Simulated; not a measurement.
# Relaxation around an O vacancy in YOF

An O vacancy in YOF, a crystal with space group R3̄m: charge state +1, in a supercell of 35 atoms whose total spin moment was set to 1 μB. The atoms were relaxed with PBEsol.

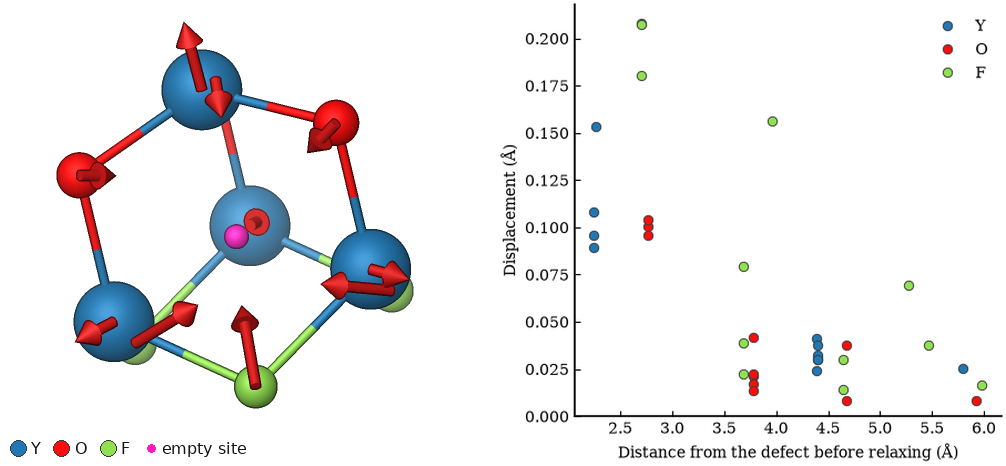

Left: the surroundings of the defect before relaxing, with arrows 7 times as long as the displacements. Right: how far each atom moves.

The nearest neighbours of the empty site are four Y. Their distance from it grows from 2.25 to 2.36 Å on average. They don't all do so alike: afterwards they lie between 2.33 and 2.41 Å away. Three F from farther out come as near as that, 2.49–2.52 Å away. The largest displacement is 0.21 Å; beyond 3.3 Å, half the shortest distance between a defect and its periodic image, no atom moves by more than 0.16 Å.

Measured cost: 61 s on 2 threads of Arm Neoverse V2, shared host (relaxation of atoms, PBEsol, spin-polarised, Y12O11F12, 35 atoms, charge +1, k-mesh 1×1×1, cutoff 420 eV).
